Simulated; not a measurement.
# NiO2: further runs on the relaxed cell, part 2 of 4

The task, for NiO2: compute bands, density of states and charges and see how the gap depends on the functional.

DFT PBE+D3(BJ), scalar-relativistic, plane waves, PAW. Earlier steps stand in the parts before. Steps at another level of theory say so in their titles or inputs.

### Step 4. Level of theory: r2SCAN

Input file input.yaml:

```yaml
crystal:
  lattice:
    - [2.813874286, 0.0, 0.0]
    - [-1.406937143, 2.4368866148, 0.0]
    - [0.0, 0.0, 4.432020769]
  atoms:
    - { symbol: Ni, position: [0.0, 0.0, 0.5], spin: 2.0 }
    - { symbol: O, position: [0.6666666667, 0.3333333333, 0.7124635357] }
    - { symbol: O, position: [0.3333333333, 0.6666666667, 0.2875364643] }
basis:
  ecutwfc: 500
kpoints:
  mp_grid: { grid: [12, 12, 6] }
  band_path:
    path:
      - [[0.0, 0.0, 0.0], [0.5, 0.0, 0.0], [0.33333333, 0.33333333, 0.0], [0.0, 0.0, 0.0], [0.0, 0.0, 0.5], [0.5, 0.0, 0.5], [0.33333333, 0.33333333, 0.5], [0.0, 0.0, 0.5]]
      - [[0.5, 0.0, 0.5], [0.5, 0.0, 0.0]]
      - [[0.33333333, 0.33333333, 0.5], [0.33333333, 0.33333333, 0.0]]
    npoints: 14
hamiltonian:
  xc: r2scan
scf:
  occupations: { method: gaussian, width: 0.02 }
  n_extra_bands: 7
output:
  forces: true
  stress: true
  eigenvalues: true
  populations: true
  dos: { projected: true, de: 0.02, nscf_kmesh: { grid: [18, 18, 9] } }
  bader: true
  write_density: true
  write_potential: true
  elf: true
  volumetric_format: npy
magnetization:
  spin_polarized: true
```

The run is started by

```bash
dft run input.yaml --threads 1 --pin off --max-ram 2560MiB --backend cpu --events-out ev --progress --plain --runs-dir out
```

Standard output:

```text
Warning: RAYON_NUM_THREADS=1 ignored (pool sized by the plan → 1); use --threads N
scf.n_extra_bands = 7 over 15 filled bands (N_el = 30.0): the run solves 22 bands
Engine: dft, x86_64-unknown-linux-gnu
Pseudopotentials: kind: paw
Pseudopotential: Ni, paw, valence charge 18, recommended cutoff 500 eV (meta_gga), Ni.paw
Pseudopotential: O, paw, valence charge 6, recommended cutoff 500 eV (meta_gga), O.paw
Functional definition: r2SCAN
  parameter k0 = 0.174
  parameter k1 = 0.065
  parameter a1 = 4.9479
  exchange = r2scan_x(k0 = k0, k1 = k1, a1 = a1)
  correlation = r2scan_c
Crystal: 3 atoms, lattice volume = 30.391 Å³
Basis set: ecut = 500 eV, 761 PW (Γ), exchange–correlation on 96×96×144 points (64 copies of the dense FFT grid, shifted against one another)
Bands: 22, of which v1, the nominal top of the filled ones, is band 15 counted from 1 (14 counted from 0)
Symmetry: 12 space group operations
Space group: P-3m1 (ITA 164), of the structure as read, at distance tolerance 3.1e-5 Å
Magnetic group: BNS 164.85 (UNI 1315), of the structure as read, at distance tolerance 3.1e-5 Å
k-points: 100 of 864
Non-local potential: Ni, projectors of the file, l = 0: 3, l = 1: 2, l = 2: 3, l = 3: 1
Non-local potential: O, projectors of the file, l = 0: 2, l = 1: 2, l = 2: 1
PAW form: soft (Blöchl's): semilocal exchange-correlation on the pseudo side does not see the compensation charge
PAW frozen core: Ni, regenerated for the run's functional (the file was generated under x = pbe(κ = 0.804, μ = 0.2195149727645171), c = pbe(β = 0.06672455060314922))
PAW frozen core: O, regenerated for the run's functional (the file was generated under x = pbe(κ = 0.804, μ = 0.2195149727645171), c = pbe(β = 0.06672455060314922))
PAW one-centre angular grid: Ni, 590 points (default); XC on 160 Gauss nodes
PAW one-centre angular grid: O, 302 points (default); XC on 160 Gauss nodes
Initial density: superposition of atomic densities (chi_scale 0.1, normalization cell, long waves kept (reshape's long-wave potential 0.15 eV rms))
Starting moments: Σ|m| = 2 μB on 1 of 3 sites
Initial wavefunctions: pseudopotential atomic-orbital guess
Functional: x = r2scan, c = r2scan; τ floored in thin density (d = 2e-4 eV/Å³)
SCF iter   1: F=—  HF=-6976.987237 eV  |F-HF|=—  |Δ(HF+E_count)|=         —  Δρ=1.63e-1 (↑5.02e-2 ↓1.63e-1)  dr2=7.31e0  dr2_τ=4.04e-2  dr2_m=1.90e0  M=0.543 μB ∫|m|=1.252 μB  β_m=0.41  ethr=3.10e-3  ⟨swp⟩=5.3  Hψ=19545  notcnv=0
Mixer restart at iter 1: flushing history
preconditioner: auto → none  [metal: Δε(μ)=0.004 eV  Ē_g=17.981 eV  σ=0.020 eV  W_gap=0.11  n_scr=8 (ndim 8)  ℏωp=31.6 eV  f_vac=0.103  D(μ)=3.72/eV (n_scr^D=54)  sad-step TF]
SCF iter   2: F=—  HF=-6978.289979 eV  |F-HF|=—  |Δ(HF+E_count)|=    1.30e0  Δρ=8.49e-2 (↑5.30e-2 ↓8.49e-2)  dr2=1.18e0  dr2_τ=1.90e-2  dr2_m=9.99e-1  M=0.398 μB ∫|m|=1.224 μB  β_m=0.43  ethr=3.10e-3  ⟨swp⟩=3.0  Hψ=10459  notcnv=0  defer=431  κ⁻¹=1.0e0(r=1)
SCF iter   3: F=—  HF=-6978.972238 eV  |F-HF|=—  |Δ(HF+E_count)|=   6.82e-1  Δρ=5.83e-2 (↑4.52e-2 ↓5.83e-2)  dr2=3.95e-1  dr2_τ=9.19e-3  dr2_m=5.74e-1  M=0.092 μB ∫|m|=1.088 μB  β_m=0.30  ethr=3.10e-3  ⟨swp⟩=2.0  Hψ=6934  notcnv=0  defer=432  κ⁻¹=4.9e-2(r=2)
SCF iter   4: F=—  HF=-6979.623514 eV  |F-HF|=—  |Δ(HF+E_count)|=   6.51e-1  Δρ=2.16e-2 (↑2.16e-2 ↓9.53e-3)  dr2=3.75e-2  dr2_τ=2.95e-3  dr2_m=5.02e-2  M=0.000 μB ∫|m|=0.804 μB  β_m=0.30  ethr=1.32e-3  ⟨swp⟩=3.1  Hψ=7693  notcnv=0  defer=431  κ⁻¹=1.5e-2(r=3)
SCF iter   5: F=—  HF=-6979.800438 eV  |F-HF|=—  |Δ(HF+E_count)|=         —  Δρ=2.45e-2 (↑2.45e-2 ↓1.97e-2)  dr2=6.49e-3  dr2_τ=1.00e-3  dr2_m=1.33e-1  M=0.000 μB ∫|m|=0.548 μB  β_m=0.30  ethr=1.25e-4  ⟨swp⟩=2.9  Hψ=9897  notcnv=0  defer=450
Mixer restart at iter 5: flushing history
SCF iter   6: F=—  HF=-6979.831867 eV  |F-HF|=—  |Δ(HF+E_count)|=   3.14e-2  Δρ=2.20e-2 (↑2.20e-2 ↓1.69e-2)  dr2=5.01e-3  dr2_τ=7.75e-4  dr2_m=1.03e-1  M=0.000 μB ∫|m|=0.480 μB  β_m=0.30  ethr=2.16e-5  ⟨swp⟩=2.4  Hψ=8477  notcnv=0  defer=452  κ⁻¹=1.0e0(r=1)
SCF iter   7: F=—  HF=-6979.873684 eV  |F-HF|=—  |Δ(HF+E_count)|=   4.18e-2  Δρ=8.88e-3 (↑4.47e-3 ↓8.88e-3)  dr2=5.72e-3  dr2_τ=1.95e-4  dr2_m=1.07e-2  M=0.000 μB ∫|m|=0.128 μB  β_m=0.30  ethr=1.67e-5  ⟨swp⟩=3.5  Hψ=10241  notcnv=0  defer=452  κ⁻¹=1.7e-2(r=2)
SCF iter   8: F=—  HF=-6979.869630 eV  |F-HF|=—  |Δ(HF+E_count)|=   4.05e-3  Δρ=4.93e-3 (↑3.33e-3 ↓4.93e-3)  dr2=2.23e-3  dr2_τ=7.29e-5  dr2_m=3.35e-3  M=0.000 μB ∫|m|=0.053 μB  β_m=0.30  ethr=1.67e-5  ⟨swp⟩=2.4  Hψ=7918  notcnv=0  defer=456  κ⁻¹=6.8e-3(r=3)
SCF iter   9: F=—  HF=-6979.880119 eV  |F-HF|=—  |Δ(HF+E_count)|=   1.05e-2  Δρ=2.15e-3 (↑2.15e-3 ↓2.12e-3)  dr2=1.55e-3  dr2_τ=1.81e-5  dr2_m=4.24e-4  M=0.000 μB ∫|m|=0.020 μB  β_m=0.30  ethr=7.42e-6  ⟨swp⟩=2.2  Hψ=8499  notcnv=0  defer=456  κ⁻¹=1.4e-3(r=4)
SCF iter  10: F=—  HF=-6979.884239 eV  |F-HF|=—  |Δ(HF+E_count)|=   4.12e-3  Δρ=1.27e-3 (↑1.20e-3 ↓1.27e-3)  dr2=5.69e-4  dr2_τ=6.43e-6  dr2_m=1.73e-4  M=0.000 μB ∫|m|=0.013 μB  β_m=0.30  ethr=5.15e-6  ⟨swp⟩=2.0  Hψ=8392  notcnv=0  defer=456  κ⁻¹=7.4e-4(r=5)
SCF iter  11: F=—  HF=-6979.885286 eV  |F-HF|=—  |Δ(HF+E_count)|=   1.05e-3  Δρ=4.93e-4 (↑4.93e-4 ↓4.40e-4)  dr2=2.61e-5  dr2_τ=1.55e-6  dr2_m=5.08e-5  M=0.000 μB ∫|m|=0.012 μB  β_m=0.30  ethr=1.90e-6  ⟨swp⟩=2.0  Hψ=8342  notcnv=0  defer=454  κ⁻¹=5.1e-5(r=6)
SCF iter  12: F=—  HF=-6979.885300 eV  |F-HF|=—  |Δ(HF+E_count)|=   1.46e-5  Δρ=1.61e-4 (↑1.34e-4 ↓1.61e-4)  dr2=7.05e-7  dr2_τ=1.53e-7  dr2_m=5.53e-6  M=0.000 μB ∫|m|=0.001 μB  β_m=0.30  ethr=8.69e-8  ⟨swp⟩=2.0  Hψ=7552  notcnv=0  defer=454  κ⁻¹=9.9e-6(r=7)
SCF iter  13: F=—  HF=-6979.885308 eV  |F-HF|=—  |Δ(HF+E_count)|=   7.88e-6  Δρ=1.17e-4 (↑1.17e-4 ↓8.95e-5)  dr2=4.65e-6  dr2_τ=3.70e-8  dr2_m=1.20e-6  M=0.000 μB ∫|m|=0.002 μB  β_m=0.30  ethr=2.35e-9  ⟨swp⟩=2.1  Hψ=7424  notcnv=0  defer=454  κ⁻¹=6.0e-6(r=8)
SCF iter  14: F=—  HF=-6979.885312 eV  |F-HF|=—  |Δ(HF+E_count)|=   3.82e-6  Δρ=4.27e-5 (↑4.27e-5 ↓1.87e-5)  dr2=6.30e-7  dr2_τ=4.21e-9  dr2_m=1.07e-7  M=0.000 μB ∫|m|=0.000 μB  β_m=0.30  ethr=2.35e-9  ⟨swp⟩=2.0  Hψ=7400  notcnv=0  defer=454  κ⁻¹=1.1e-6(r=8)
SCF iter  15: F=—  HF=-6979.885312 eV  |F-HF|=—  |Δ(HF+E_count)|=   8.29e-8  Δρ=1.13e-5 (↑1.13e-5 ↓8.81e-6)  dr2=4.21e-8  dr2_τ=5.67e-10  dr2_m=1.36e-8  M=0.000 μB ∫|m|=0.000 μB  β_m=0.30  ethr=2.10e-9  ⟨swp⟩=1.7  Hψ=5234  notcnv=0  defer=454  κ⁻¹=7.3e-7(r=8)
SCF iter  16: F=—  HF=-6979.885312 eV  |F-HF|=—  |Δ(HF+E_count)|=   4.76e-9  Δρ=3.92e-6 (↑3.36e-6 ↓3.92e-6)  dr2=1.26e-9  dr2_τ=1.39e-10  dr2_m=3.02e-9  M=0.000 μB ∫|m|=0.000 μB  β_m=0.30  ethr=1.40e-10  ⟨swp⟩=2.4  Hψ=7355  notcnv=0  defer=454  κ⁻¹=1.8e-7(r=8)
SCF iter  17: F=—  HF=-6979.885312 eV  |F-HF|=—  |Δ(HF+E_count)|=   8.06e-9  Δρ=2.94e-6 (↑2.28e-6 ↓2.94e-6)  dr2=5.84e-9  dr2_τ=2.02e-11  dr2_m=2.68e-10  M=0.000 μB ∫|m|=0.000 μB  β_m=0.30  ethr=4.20e-12  ⟨swp⟩=2.0  Hψ=7399  notcnv=0  defer=454  κ⁻¹=6.3e-7(r=8)
SCF iter  18: F=—  HF=-6979.885312 eV  |F-HF|=—  |Δ(HF+E_count)|=  2.44e-10  Δρ=2.24e-6 (↑1.71e-6 ↓2.24e-6)  dr2=3.34e-9  dr2_τ=1.97e-11  dr2_m=2.00e-10  M=0.000 μB ∫|m|=0.000 μB  β_m=0.30  ethr=4.20e-12  ⟨swp⟩=11.0  Hψ=29023  notcnv=0  κ⁻¹=1.1e-7(r=8)
SCF iter  19: F=-6979.885312 eV  HF=-6979.885312 eV  |F-HF|=5.73e-11  |Δ(HF+E_count)|=  1.55e-10  Δρ=5.26e-7 (↑5.17e-7 ↓5.26e-7)  dr2=1.43e-10  dr2_τ=1.25e-12  dr2_m=2.48e-11  M=0.000 μB ∫|m|=0.000 μB  ethr=4.20e-12  ⟨swp⟩=6.1  Hψ=19556  notcnv=0
SCF 1 converged in 19 iterations: F = -6979.885312 eV  dr2 = 1.43e-10
WARN: the starting moments were not kept: the SCF closed with an absolute magnetisation of 4.7e-6 μB, where they sum to 2 μB in size (1 site). That is at most 0.1 of that sum. Measured as dr2_m measures the in/out step, that magnetisation stands 1.2e-11 eV from none, at or under the dr2_threshold of 1.0e-7 eV: it is no larger than a step whose dr2_m would equal this threshold. The system may hold no moment; this SCF shows only that its start led to no more than that. To try another start: raise the starting moments (crystal.atoms[].spin, magnetization.per_species, magnetization.initial_magnetization, or on a non-collinear deck that types none of these the spinor_matrix: blocks that start its atoms; where the total moment is fixed, keep their sum and leave initial_magnetization as it is; typed ones take the place of any that the run laid by itself, positive ones on a crystal's lanthanoids without a Hubbard term where scf.initial_density.shell_occupations: [] is typed) or, if the notice of its spin-set hold's release reads "site moments contracting" or "site moments show no strong build", lengthen the hold (scf.mixing.spin_hold: { on: { confirm: 4 } }). Each may lead to a state that holds a moment. A second SCF, from the converged charge density, with the starting moments and any scf.initial_density.shell_occupations laid on it anew, would have followed, and was not run: the deck does not ask for one (magnetization.retry_lost_moments is false, the default). To let it run, set magnetization.retry_lost_moments: true and run the deck again, where that key's refused combinations let it; where memory then withholds it, that run's warning says so.
this state was not tested for a lower state beside it, because the mixer in use, unlike msr1, does not test its closes by its own steps (another_mixer; see scf.mixing.algorithm and scf.lower_state_search)
NSCF: frozen V_eff on 129 k-points
NSCF: frozen V_eff on 293 k-points
SCF converged after 19 iterations
Magnetization: 0.0000 μB (15.0000 up, 15.0000 down)
Absolute magnetization: 0.0000 μB (∫|ρ↑−ρ↓|, with the PAW one-centre terms)
Spin contamination: 0.0000 ħ² per cell (⟨S²⟩ above its minimum at these occupations)
Per-site moments (μB) at R_I (Å): [(1.2432106484360836e-6, 0.7745765180510454), (6.22877702520436e-8, 0.7745765180510454), (6.228777014690902e-8, 0.7745765180510454)]
Free energy (F): -6979.885312 eV
Harris-Foulkes:  -6979.885312 eV  (|F-HF|=5.73e-11)
Internal energy: -6979.885312 eV  (E = F + TS)
E sigma→0 (E₀):  -6979.885312 eV
Fermi energy:    7.850939 eV
--- Per-component energies (eV) ---
  E_band       = -529.605304
  E_kinetic    = 623.829044
  E_local      = -5806.366010  (includes V_loc(G=0)·N_el)
  E_nonlocal   = 724.032715
  E_hartree    = 2421.243025
  E_xc         = -224.099639
  E_vxc        = -325.948499  (∫ρ·V_xc dr)
  E_paw        = -1950.853097  (= ΣΔE_a)
  E_vpaw       = -609.620216  (= ΣTr[D̂ρ^β])
  E_aug_tail   = 0.002462  (compensation charges beyond the density's cutoff)
  E_vtau       = 21.979932  (kinetic-family band-sum trace: ∫τ·v_τ [+ j·A + Jᵃ·Aᵃ] dr)
  E_ewald      = -2767.309861
  E_core_change = -0.363950  (= ΣΔE_core)
  E_smearing   = -0.000000  (= −TS)
  E_closure    = -0.000000  (closes the sum)
  Σ components = -6979.885312   (vs F -6979.885312, Δ=0.00e0)
--- Forces (eV/Å), atoms counted from 1 ---
  atom   1  Ni    -0.00000000    -0.00000000     0.00000000
  atom   2  O      0.00000000     0.00000000    -0.37782514
  atom   3  O      0.00000000     0.00000000     0.37782514
  max |Σ_I F_I| component: 1.05e-30 eV/Å
--- Stress (GPa, compression-positive) ---
       -7.801255      -0.000000      -0.000000
       -0.000000      -7.801255       0.000000
       -0.000000       0.000000      -2.979769
  P = ⅓ Tr σ = -6.1941 GPa (-61.941 kbar)
--- Band table (eV; the first three rows and the last of 200) ---
  k-point 0 ↑: bands = ["-100.6389", "-59.5910", "-59.5910", "-59.3310", "-13.2337", "-10.7502", "1.3151", "1.8032", "1.8032", "4.8892", "4.8892", "6.2877", "6.2877", "6.6410", "6.8235", "9.7738", "9.7738", "15.8063", "19.2355", "24.1073", "27.9586", "27.9586"]
  k-point 1 ↑: bands = ["-100.6389", "-59.5910", "-59.5910", "-59.3310", "-13.1950", "-10.8166", "1.4952", "1.8074", "1.8074", "4.8878", "4.8878", "6.2360", "6.2719", "6.2719", "6.9608", "9.7906", "9.7906", "16.1726", "19.1824", "23.8699", "27.9584", "27.9584"]
  k-point 2 ↑: bands = ["-100.6389", "-59.5910", "-59.5910", "-59.3310", "-13.1114", "-10.9548", "1.8160", "1.8160", "1.9139", "4.8852", "4.8852", "5.5912", "6.2405", "6.2405", "7.0279", "9.8237", "9.8237", "17.0819", "18.8811", "23.4299", "27.9679", "27.9679"]
  k-point 99 ↓: bands = ["-100.6343", "-59.6238", "-59.6238", "-59.3232", "-11.1959", "-11.1959", "1.5706", "1.5706", "2.3888", "3.9908", "3.9908", "4.3312", "5.1332", "6.1554", "6.1554", "9.2554", "9.2554", "21.6424", "23.0793", "24.2834", "24.2834", "24.6747"]
--- Löwdin populations: 3 sites ---
  site symbol       q [e]    m [muB]
     0     Ni     16.6653     0.0000
     1      O      6.6093    -0.0000
     2      O      6.6093    -0.0000
  spilling = 0.003870 (of n_electrons = 30.000000)
--- Bader charges: 3 sites ---
  site symbol  charge [e]  shift [e]    m [muB]
     0     Ni      1.5355     0.0160     0.0000
     1      O     -0.7678     0.0080     0.0000
     2      O     -0.7678     0.0080     0.0000
  estimated error of the sums over rays = 3.8e-4 e
```

It took 3 min on 1 thread of Intel Xeon at 2.50GHz (Skylake/Cascade Lake), shared host; peak memory 0.56 GiB.

Site by site:

```
atom  Löwdin electrons  Bader charge (e)  Bader volume (Å³)
 Ni1             16.67             +1.54                7.0
  O2              6.61             -0.77               11.7
  O3              6.61             -0.77               11.7
```

From bands.tsv, the levels nearest the gap at the path's corners, in eV from the valence-band top:

```
point  band 14 up  band 14 dn  band 15 up  band 15 dn  band 16 up  band 16 dn  band 17 up  band 17 dn
    Γ       -0.55       -0.55       -0.37       -0.37        2.58        2.58        2.58        2.58
    M       -1.79       -1.79       -1.11       -1.11        1.89        1.89        2.58        2.58
    K       -0.88       -0.88       -0.88       -0.88        1.69        1.69        1.69        1.69
    Γ       -0.55       -0.55       -0.37       -0.37        2.58        2.58        2.58        2.58
    A       -0.97       -0.97       -0.15       -0.15        2.65        2.65        2.65        2.65
    L       -1.28       -1.28       -1.27       -1.27        1.93        1.93        2.45        2.45
    H       -1.04       -1.04       -1.04       -1.04        2.06        2.06        2.06        2.06
    A       -0.97       -0.97       -0.15       -0.15        2.65        2.65        2.65        2.65
    L       -1.28       -1.28       -1.27       -1.27        1.93        1.93        2.45        2.45
    M       -1.79       -1.79       -1.11       -1.11        1.89        1.89        2.58        2.58
    H       -1.04       -1.04       -1.04       -1.04        2.06        2.06        2.06        2.06
    K       -0.88       -0.88       -0.88       -0.88        1.69        1.69        1.69        1.69
```

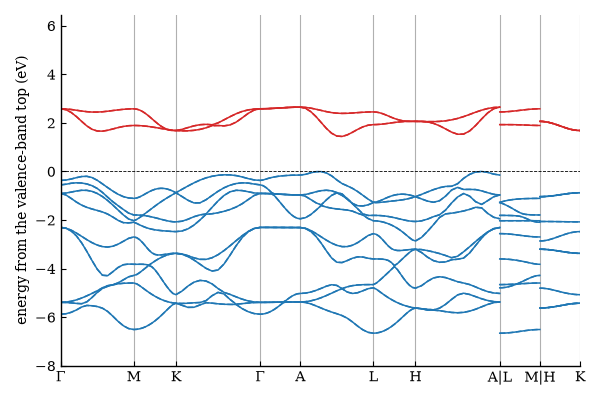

Bands along the path; filled bands blue, empty bands red. Spin down is dashed. Deeper bands lie below the window drawn.

Counts of states by energy window (eV from the valence-band top), total and by projection:

```csv
from,to,total,Ni 3d,O 2p
-6,-5,2.89,1.15,1.64
-5,-4,2.62,0.93,1.56
-4,-3,3.14,1.44,1.59
-3,-2,1.40,0.70,0.67
-2,-1,4.18,2.45,1.63
-1,0,3.13,1.18,1.90
0,1,0.04,0.02,0.02
1,2,1.85,0.86,0.92
2,3,2.15,0.91,1.21
3,4,0.00,0.00,0.00
4,5,0.00,0.00,0.00
5,6,0.00,0.00,0.00
6,7,0.00,0.00,0.00
```

A further 13 or so states lie below the table's range.

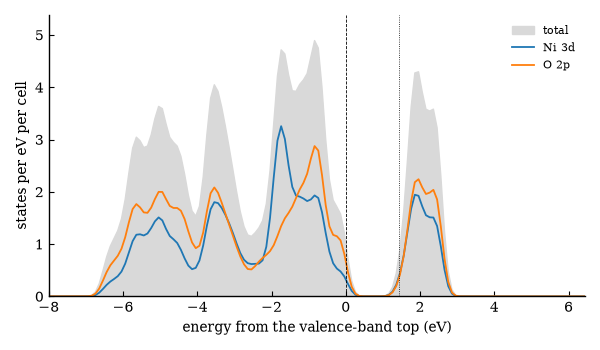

Total and projected density of states, smoothed over about 0.40 eV. The dotted line marks the lowest empty level found on the path.

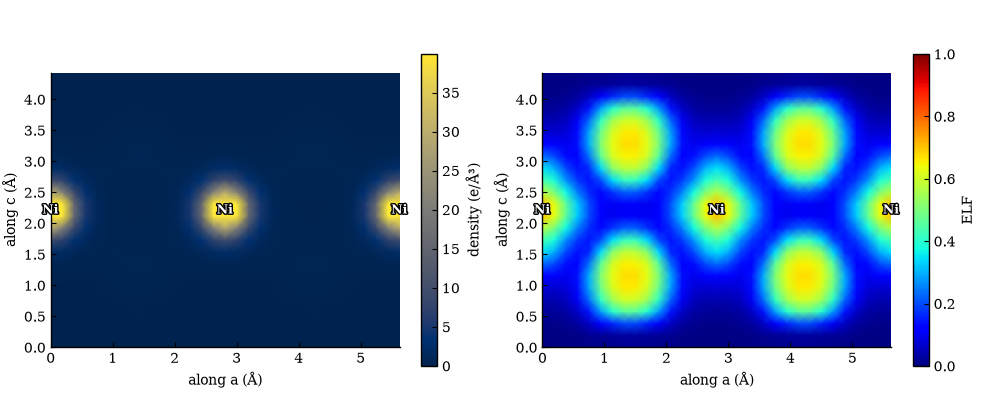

Density (left) and ELF (right) in a lattice plane of the grid's cell (edges 2.81 and 4.43 Å, at 0.000 of the third edge), which holds Ni. Only atoms in the plane are labelled; the density scale stops at 39.94 e/Å³. Both are smooth fields of the valence electrons: close to the nuclei they are not physical.

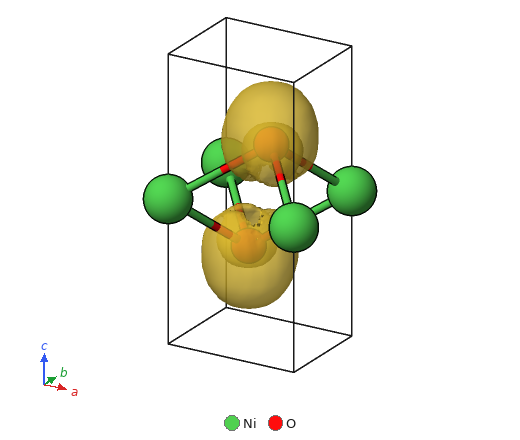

Surface of ELF = 0.77, drawn in one cell.

Maxima of ELF outside the ion cores: 0.89 beside O, off the lines to its neighbours, 0.7 Å from O; 0.83 on the O–Ni line, 0.7 Å from O.

### Step 5. Seeking the band edges over the whole zone (r2SCAN)

Input file input.yaml:

```yaml
crystal:
  lattice:
    - [2.813874286, 0.0, 0.0]
    - [-1.406937143, 2.4368866148, 0.0]
    - [0.0, 0.0, 4.432020769]
  atoms:
    - { symbol: Ni, position: [0.0, 0.0, 0.5], spin: 2.0 }
    - { symbol: O, position: [0.6666666667, 0.3333333333, 0.7124635357] }
    - { symbol: O, position: [0.3333333333, 0.6666666667, 0.2875364643] }
basis:
  ecutwfc: 500
kpoints:
  mp_grid: { grid: [12, 12, 6] }
  band_path: { path: [VBM, CBM], npoints: 2 }
hamiltonian:
  xc: r2scan
scf:
  occupations: { method: gaussian, width: 0.02 }
output:
  forces: false
  stress: false
  eigenvalues: true
  populations: true
magnetization:
  spin_polarized: true
checkpoint:
  read: start.run
  write: ck
  compress: false
  write_wavefunctions: false
  write_every: 100000
```

The run is started by

```bash
dft run input.yaml --threads 1 --pin off --max-ram 2560MiB --backend cpu --events-out ev --progress --plain --runs-dir out
```

Standard output, shortened:

```text
Warning: RAYON_NUM_THREADS=1 ignored (pool sized by the plan → 1); use --threads N
[...]
[... 4 set-up lines as earlier in the session ...]
[...]
Crystal: 3 atoms, lattice volume = 30.391 Å³
Basis set: ecut = 500 eV, 761 PW (Γ), exchange–correlation on 96×96×144 points (64 copies of the dense FFT grid, shifted against one another)
[...]
WARN: the starting moments were not kept: the SCF closed with an absolute magnetisation of 3.9e-6 μB, where they sum to 2 μB in size (1 site). That is at most 0.1 of that sum. Measured as dr2_m measures the in/out step, that magnetisation stands 9.4e-12 eV from none, at or under the [...]
Free energy (F): -6979.885312 eV
[...]
E sigma→0 (E₀):  -6979.885312 eV
Fermi energy:    7.850941 eV
[...]
--- Band table (eV; the first three rows and the last of 200) ---
  k-point 0 ↑: bands = ["-100.6389", "-59.5910", "-59.5910", "-59.3310", "-13.2338", "-10.7502", "1.3151", "1.8032", "1.8032", "4.8892", "4.8892", "6.2877", "6.2877", "6.6410", "6.8235", "9.7738", "9.7738", "15.8063", "19.2355", "24.1073"]
[...]
--- Löwdin populations: 3 sites ---
  site symbol       q [e]    m [muB]
     0     Ni     16.6653     0.0000
     1      O      6.6093    -0.0000
     2      O      6.6093    -0.0000
  spilling = 0.003870 (of n_electrons = 30.000000)
```

Run time: 48 s. Hardware: 1 thread of Intel Xeon at 2.50GHz (Skylake/Cascade Lake), shared host; peak memory 0.48 GiB.

start.run is the saved state of the run that this one goes on from.

(Part 2 of 4 ends here.)
